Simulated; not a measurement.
# Preparing CdS (P6_3mc) as a host crystal, part 2 of 2

Before any defect goes in: CdS (P6_3mc) at rest, and how it screens a charge.

Plane-wave PAW DFT, r2SCAN; relaxation of the host's cell and atoms; PAW set soft_1 (the session's first sound run).

So far. Step 3 (Dielectric tensors of the host): The principal values of the electronic dielectric tensor are 6.29, 6.29 and 6.38. The principal values of the static dielectric tensor are 9.82, 9.82 and 10.49.

**6. Defect free supercell relaxed from its symmetric sites**

This cell, the one that will hold the defects, is built from the relaxed host. Its coarser k-points can move the atoms a little, so it is relaxed from the symmetric sites, as the reference for the test of stability.

This step: plane-wave PAW DFT, r2SCAN; relaxation of the defect-free supercell from its symmetric sites; PAW set soft_1.

Contents of pristine.symmetric/input.yaml:

```yaml
crystal:
  lattice:
    - [12.4916781419, -8.65e-08, 0.0]
    - [-6.245838996, 10.81811065, 0.0]
    - [0.0, 0.0, 13.5350159308]
  atoms:
    - { symbol: Cd, position: [0.2222222222, 0.1111111111, 0.2500526124] }
    - { symbol: Cd, position: [0.1111111111, 0.2222222222, 5.26124e-05] }
    - { symbol: S, position: [0.2222222222, 0.1111111111, 0.4384473876] }
    - { symbol: S, position: [0.1111111111, 0.2222222222, 0.1884473876] }
    - { symbol: Cd, position: [0.2222222222, 0.1111111111, 0.7500526124] }
    - { symbol: Cd, position: [0.1111111111, 0.2222222222, 0.5000526124] }
    - { symbol: S, position: [0.2222222222, 0.1111111111, 0.9384473876] }
    - { symbol: S, position: [0.1111111111, 0.2222222222, 0.6884473876] }
    - { symbol: Cd, position: [0.2222222222, 0.4444444444, 0.2500526124] }
    - { symbol: Cd, position: [0.1111111111, 0.5555555556, 5.26124e-05] }
    - { symbol: S, position: [0.2222222222, 0.4444444444, 0.4384473876] }
    - { symbol: S, position: [0.1111111111, 0.5555555556, 0.1884473876] }
    - { symbol: Cd, position: [0.2222222222, 0.4444444444, 0.7500526124] }
    - { symbol: Cd, position: [0.1111111111, 0.5555555556, 0.5000526124] }
    - { symbol: S, position: [0.2222222222, 0.4444444444, 0.9384473876] }
    - { symbol: S, position: [0.1111111111, 0.5555555556, 0.6884473876] }
    - { symbol: Cd, position: [0.2222222222, 0.7777777778, 0.2500526124] }
    - { symbol: Cd, position: [0.1111111111, 0.8888888889, 5.26124e-05] }
    - { symbol: S, position: [0.2222222222, 0.7777777778, 0.4384473876] }
    - { symbol: S, position: [0.1111111111, 0.8888888889, 0.1884473876] }
    - { symbol: Cd, position: [0.2222222222, 0.7777777778, 0.7500526124] }
    - { symbol: Cd, position: [0.1111111111, 0.8888888889, 0.5000526124] }
    - { symbol: S, position: [0.2222222222, 0.7777777778, 0.9384473876] }
    - { symbol: S, position: [0.1111111111, 0.8888888889, 0.6884473876] }
    - { symbol: Cd, position: [0.5555555556, 0.1111111111, 0.2500526124] }
    - { symbol: Cd, position: [0.4444444444, 0.2222222222, 5.26124e-05] }
    - { symbol: S, position: [0.5555555556, 0.1111111111, 0.4384473876] }
    - { symbol: S, position: [0.4444444444, 0.2222222222, 0.1884473876] }
    - { symbol: Cd, position: [0.5555555556, 0.1111111111, 0.7500526124] }
    - { symbol: Cd, position: [0.4444444444, 0.2222222222, 0.5000526124] }
    - { symbol: S, position: [0.5555555556, 0.1111111111, 0.9384473876] }
    - { symbol: S, position: [0.4444444444, 0.2222222222, 0.6884473876] }
    - { symbol: Cd, position: [0.5555555556, 0.4444444444, 0.2500526124] }
    - { symbol: Cd, position: [0.4444444444, 0.5555555556, 5.26124e-05] }
    - { symbol: S, position: [0.5555555556, 0.4444444444, 0.4384473876] }
    - { symbol: S, position: [0.4444444444, 0.5555555556, 0.1884473876] }
    - { symbol: Cd, position: [0.5555555556, 0.4444444444, 0.7500526124] }
    - { symbol: Cd, position: [0.4444444444, 0.5555555556, 0.5000526124] }
    - { symbol: S, position: [0.5555555556, 0.4444444444, 0.9384473876] }
    - { symbol: S, position: [0.4444444444, 0.5555555556, 0.6884473876] }
    - { symbol: Cd, position: [0.5555555556, 0.7777777778, 0.2500526124] }
    - { symbol: Cd, position: [0.4444444444, 0.8888888889, 5.26124e-05] }
    - { symbol: S, position: [0.5555555556, 0.7777777778, 0.4384473876] }
    - { symbol: S, position: [0.4444444444, 0.8888888889, 0.1884473876] }
    - { symbol: Cd, position: [0.5555555556, 0.7777777778, 0.7500526124] }
    - { symbol: Cd, position: [0.4444444444, 0.8888888889, 0.5000526124] }
    - { symbol: S, position: [0.5555555556, 0.7777777778, 0.9384473876] }
    - { symbol: S, position: [0.4444444444, 0.8888888889, 0.6884473876] }
    - { symbol: Cd, position: [0.8888888889, 0.1111111111, 0.2500526124] }
    - { symbol: Cd, position: [0.7777777778, 0.2222222222, 5.26124e-05] }
    - { symbol: S, position: [0.8888888889, 0.1111111111, 0.4384473876] }
    - { symbol: S, position: [0.7777777778, 0.2222222222, 0.1884473876] }
    - { symbol: Cd, position: [0.8888888889, 0.1111111111, 0.7500526124] }
    - { symbol: Cd, position: [0.7777777778, 0.2222222222, 0.5000526124] }
    - { symbol: S, position: [0.8888888889, 0.1111111111, 0.9384473876] }
    - { symbol: S, position: [0.7777777778, 0.2222222222, 0.6884473876] }
    - { symbol: Cd, position: [0.8888888889, 0.4444444444, 0.2500526124] }
    - { symbol: Cd, position: [0.7777777778, 0.5555555556, 5.26124e-05] }
    - { symbol: S, position: [0.8888888889, 0.4444444444, 0.4384473876] }
    - { symbol: S, position: [0.7777777778, 0.5555555556, 0.1884473876] }
    - { symbol: Cd, position: [0.8888888889, 0.4444444444, 0.7500526124] }
    - { symbol: Cd, position: [0.7777777778, 0.5555555556, 0.5000526124] }
    - { symbol: S, position: [0.8888888889, 0.4444444444, 0.9384473876] }
    - { symbol: S, position: [0.7777777778, 0.5555555556, 0.6884473876] }
    - { symbol: Cd, position: [0.8888888889, 0.7777777778, 0.2500526124] }
    - { symbol: Cd, position: [0.7777777778, 0.8888888889, 5.26124e-05] }
    - { symbol: S, position: [0.8888888889, 0.7777777778, 0.4384473876] }
    - { symbol: S, position: [0.7777777778, 0.8888888889, 0.1884473876] }
    - { symbol: Cd, position: [0.8888888889, 0.7777777778, 0.7500526124] }
    - { symbol: Cd, position: [0.7777777778, 0.8888888889, 0.5000526124] }
    - { symbol: S, position: [0.8888888889, 0.7777777778, 0.9384473876] }
    - { symbol: S, position: [0.7777777778, 0.8888888889, 0.6884473876] }
basis:
  ecutwfc: 500
  xc_grid: 2
hamiltonian:
  xc: r2scan
  pseudopotentials: { kind: paw, paw: { folder: soft_1 } }
kpoints:
  mp_grid: { grid: [1, 1, 1], shift: [0.25, 0.25, 0.25] }
scf:
  occupations: { method: fermi_dirac, width: 0.01 }
  max_iter: 80
output:
  forces: true
relax:
  f_tol: 0.01
  max_steps: 60
  escape_saddle: false
checkpoint:
  write: "../pristine.symmetric.run"
  compress: false
  write_wavefunctions: false
  write_every: 100000
```

Launch:

```sh
$ dft run input.yaml --threads 32 --pin off --max-ram 56524MiB --backend cuda --events-out ev --progress --plain --runs-dir out --max-vram 78GiB
```

Log:

```text
[...]
Crystal: 72 atoms, lattice volume = 1829.073 Å³
Basis set: ecut = 500 eV, 46549 PW (Γ), exchange–correlation on 192×192×200 points (8 copies of the dense FFT grid, shifted against one another)
Bands: 562, of which v1, the nominal top of the filled ones, is band 468 counted from 1 (467 counted from 0)
[...]
k-points: 1
[...]
SCF iter   7: F=-330325.102042 eV  HF=-330325.102041 eV  |F-HF|=9.89e-7  |Δ(HF+E_count)|=   3.29e-5  Δρ=9.11e-6  dr2=1.90e-6  dr2_τ=7.46e-8  ethr=2.67e-10  ⟨swp⟩=3.0  Hψ=2114  notcnv=0
SCF 1 converged in 7 iterations: F = -330325.102042 eV  dr2 = 1.90e-6
[...]
relax step   1: F+E_penalty+E_count = -330325.10204164 eV  Δ(F+E_penalty+E_count) = +0.000e0 eV  max|allowed force component| = 1.741e-2 eV/Å  Δτ_max = 0.0000 Å  (7 SCF iters, dr2 threshold 2.50e-6 eV [...]
[...]
SCF iter   1: F=—  HF=-330325.050912 eV  |F-HF|=—  |Δ(HF+E_count)|=         —  Δρ=4.18e-4  dr2=1.97e-3  dr2_τ=7.17e-2  ethr=1.75e-7  ⟨swp⟩=3.0  Hψ=1593  notcnv=0  defer=70
automatic band count: iteration 1 solves 542 bands in place of 562: the levels show a gap, and the empty bands left out lie too high to hold charge; the band table lists the bands solved (type scf.n_e [...]
[...]
relax step   2: F+E_penalty+E_count = -330325.10455397 eV  Δ(F+E_penalty+E_count) = -2.512e-3 eV  max|allowed force component| = 7.701e-3 eV/Å  Δτ_max = 0.0043 Å  (6 SCF iters, accepted)
[...]
SCF 3 converged in 2 iterations: F = -330325.104554 eV  dr2 = 1.07e-8
SCF converged after 2 iterations
[...]
```

Elapsed: 4.1 s, on 1 × NVIDIA GB200 with 32 threads of Arm Neoverse V2, shared host; peak memory 1.6 GiB.

Hardly anything moved in the relaxation; the energy changed by under 0.2 meV an atom.

**7. Defect free supercell relaxed from displaced atoms**

This step: plane-wave PAW DFT, r2SCAN; relaxation of the defect-free supercell from random displacements, a test of the host's stability; PAW set soft_1.

pristine.rattled/input.yaml, as its differences from pristine.symmetric/input.yaml of step 6:

```diff
@@ -93,6 +93,6 @@
   f_tol: 0.01
-  max_steps: 60
-  escape_saddle: false
+  max_steps: 120
+  random_displacement: { amplitude: 0.08, seed: 3639 }
 checkpoint:
-  write: "../pristine.symmetric.run"
+  write: "../pristine.rattled.run"
   compress: false
```

Log:

```text
[...]
Crystal: 72 atoms, lattice volume = 1829.073 Å³
Basis set: ecut = 500 eV, 46549 PW (Γ), exchange–correlation on 192×192×200 points (8 copies of the dense FFT grid, shifted against one another)
Bands: 562, of which v1, the nominal top of the filled ones, is band 468 counted from 1 (467 counted from 0)
[...]
k-points: 1
[...]
SCF 1 converged in 8 iterations: F = -330323.479112 eV  dr2 = 6.38e-7
[...]
relax step   1: F+E_penalty+E_count = -330323.47911241 eV  Δ(F+E_penalty+E_count) = +0.000e0 eV  max|allowed force component| = 1.055e0 eV/Å  Δτ_max = 0.0000 Å  (8 SCF iters, dr2 threshold 2.50e-6 eV, [...]
[...]
relax step   6: F+E_penalty+E_count = -330325.10507380 eV  Δ(F+E_penalty+E_count) = -9.372e-4 eV  max|allowed force component| = 7.745e-3 eV/Å  Δτ_max = 0.0075 Å  (7 SCF iters, accepted)
[...]
SCF 7 converged in 2 iterations: F = -330325.105074 eV  dr2 = 2.40e-8
SCF converged after 2 iterations
[...]
```

Elapsed: 8 s, on 1 × NVIDIA GB200 with 32 threads; peak memory 1.5 GiB; 20 s of CPU time.

Step by step:

| step | energy less that of the first step (eV) | largest force component (eV/Å) |
| --- | --- | --- |
| 1 | 0.0000 | 1.0547 |
| 2 | -1.4404 | 0.3382 |
| 3 | -1.6250 | 0.0146 |
| 4 | -1.6250 | 0.0147 |
| 5 | -1.6236 | 0.0235 |
| 6 | -1.6260 | 0.0077 |

Relaxation step 5 was tried and not accepted.

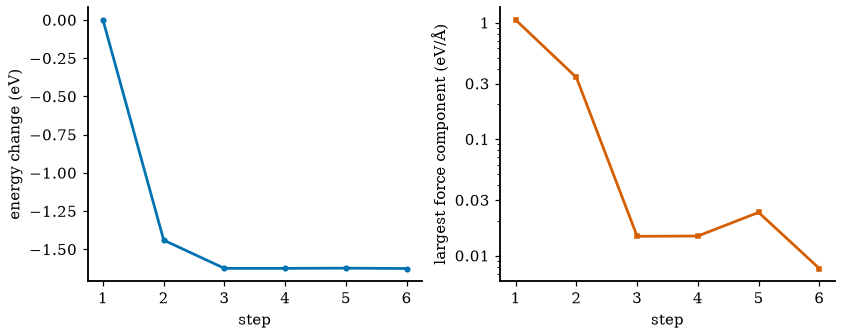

Energy and largest force along the relaxation.

The atoms that moved most (Å, from the sites as typed, ahead of the random displacement, the mean shift of all atoms taken out):

| atom | dx | dy | dz | length |
| --- | --- | --- | --- | --- |
| Cd61 | 0.013 | 0.000 | 0.000 | 0.013 |
| Cd18 | -0.010 | 0.004 | -0.006 | 0.012 |
| Cd70 | -0.011 | 0.000 | -0.004 | 0.012 |
| Cd57 | 0.009 | -0.006 | -0.005 | 0.012 |
| Cd50 | -0.007 | 0.008 | -0.005 | 0.012 |
| Cd46 | -0.010 | 0.003 | -0.005 | 0.012 |
| Cd9 | 0.009 | -0.006 | 0.005 | 0.011 |
| Cd13 | 0.010 | -0.002 | -0.005 | 0.011 |

The relaxation ends 23 meV an atom lower than the displaced start, with a largest force component of 0.0077 eV/Å.

**8. Summary of results**

```
primitive cell vectors, lengths                                      : 4.164, 4.164, 6.768 Å
electronic dielectric constant                                       : principal values (6.29, 6.29, 6.38)
static dielectric constant                                           : principal values (9.82, 9.82, 10.49)
gap on the k-mesh of the response run (PBEsol)                       : 1.03 eV
supercell relaxed in its symmetry less the displaced and relaxed one : 0.001 eV
energy an atom at one point at (¼, ¼, ¼) less that on the dense mesh : -0.011 eV
```

Step 7: The energy fell by 1.626 eV from the randomly displaced start; against the sites as typed, Cd61 ends farthest off, by 0.01 Å, once the mean shift is taken out. The displaced cell ends within 0.01 eV of the symmetric one relaxed in its symmetry, so no lower structure shows in this supercell. The k-mesh can miss the band edges, so this gap is an upper bound at this level. All at zero temperature.

[Logs are printed without paths, hosts, clocks, repeated set-up lines and the standing remarks that a program may print on its own settings, such as how far it seeks lower states.]

[Hosts, paths, dates, database ids (printed as entryN), source tags and the programs' standing remarks are cut or masked in the printed files.]

[Runs of the host that timed out are not shown.]

[For some hosts the program warned that the k-mesh of the response run may be too coarse for force constants and the static dielectric constant; such warnings are not always shown.]

[The program warned that the k-mesh of a response run behind this text may be too coarse: force constants, and the static dielectric constant and all else formed from them, are not shown converged.]
